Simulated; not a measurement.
# Run report: C₂H₈SeSi, single-point calculation

C₂H₈SeSi, computed with RKS B2PLYP (frozen core)/def2-TZVPP.

The geometry comes from this level: PBE0-D4/def2-TZVP.

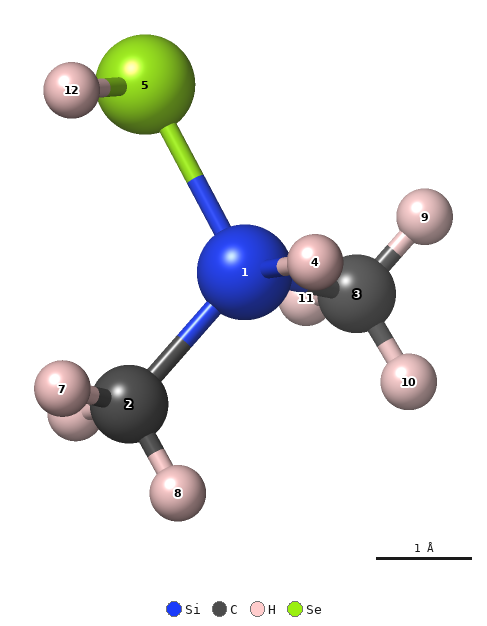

Fig. 1: The structure (ball-and-stick view, seen at a tilt; atoms are numbered from 1 in the order of the input). Bond lengths as drawn: C–H 1.09 Å, C–Si 1.87 Å, H–Se 1.47 Å, H–Si 1.49 Å and Se–Si 2.29 Å.

## Input file
```yaml
crystal:
  periodic: [false, false, false]
  atoms:
    - {symbol: Si, position_ang: [0.019818, -0.314744, 0.070915]}
    - {symbol: C, position_ang: [-1.123199, -1.790074, 0.056375]}
    - {symbol: C, position_ang: [-0.452473, 0.949864, -1.218034]}
    - {symbol: H, position_ang: [1.418604, -0.775982, -0.147540]}
    - {symbol: Se, position_ang: [-0.086885, 0.791730, 2.076539]}
    - {symbol: H, position_ang: [-2.156728, -1.478700, 0.223295]}
    - {symbol: H, position_ang: [-0.853375, -2.503513, 0.838058]}
    - {symbol: H, position_ang: [-1.066059, -2.305684, -0.906974]}
    - {symbol: H, position_ang: [0.233225, 1.799435, -1.207984]}
    - {symbol: H, position_ang: [-0.422342, 0.500332, -2.214196]}
    - {symbol: H, position_ang: [-1.464850, 1.322787, -1.044962]}
    - {symbol: H, position_ang: [0.367566, -0.375172, 2.843906]}
basis:
  gaussian: {orbitals: def2-TZVPP}
hamiltonian: {xc: {name: B2PLYP}}
```

Machine: 8 threads of Intel Xeon, 31 GiB of memory available, shared host.

Run as:
```bash
dft run in.yaml --threads 8 --pin off --events-out ev --progress --plain --max-ram 19148MiB
```

## Log
```
Functional definition: B2PLYP
  name "B2PLYP"
  cite "Grimme, J. Chem. Phys. 124, 034108 (2006) doi:10.1063/1.2148954"
  cite "Becke, Phys. Rev. A 38, 3098 (1988) doi:10.1103/PhysRevA.38.3098"
  cite "Lee, Yang & Parr, Phys. Rev. B 37, 785 (1988) doi:10.1103/PhysRevB.37.785"
  parameter a = 0.53
  parameter c = 0.27
  exchange = (1 - a)*b88_x + a*exact_x
  correlation = (1 - c)*lyp_c + c*(mp2_os + mp2_ss)
1537 factors; integrals over basis functions are off by at most 1.1e-3 eV
mean field evaluation 1: about -75405.6825 eV, gradient 5.2e1 eV
mean field evaluation 2: about -75405.8077 eV, gradient 5.2e1 eV
mean field evaluation 4: about -75411.8417 eV, gradient 2.7e0 eV
mean field evaluation 8: about -75411.8675 eV, gradient 2.9e-1 eV
mean field evaluation 16: about -75411.8676 eV, gradient 8.6e-5 eV
mean field -75411.86760904 eV, -2771.3350186324 hartree, gradient 4.1e-6 eV, S^2 0.000000; 0 other end points of the search recorded, 0 dependent functions left out
16 core orbitals not correlated: weight in the atoms' cores, before any rotation towards them, 1.000 or more for the frozen orbitals, at most 0.000 for the correlated occupied ones
reference -75411.86779422 eV, -2771.3350254375 hartree; 18, 18 occupied and 230, 230 virtual orbitals, 1537 factors
second order -25.00778385 eV of doubles, -0.00000000 eV of singles
Total energy: -75418.61989586 eV, -2771.5831605961 hartree
```

## Summary

- outcome: converged
- total energy: −75418.6199 eV
- mean-field energy: −75411.8678 eV
- SCF solution under orbital rotations: stable
- wall time: 1.9 s (CPU time 13 s)
- peak memory: 0.76 GiB
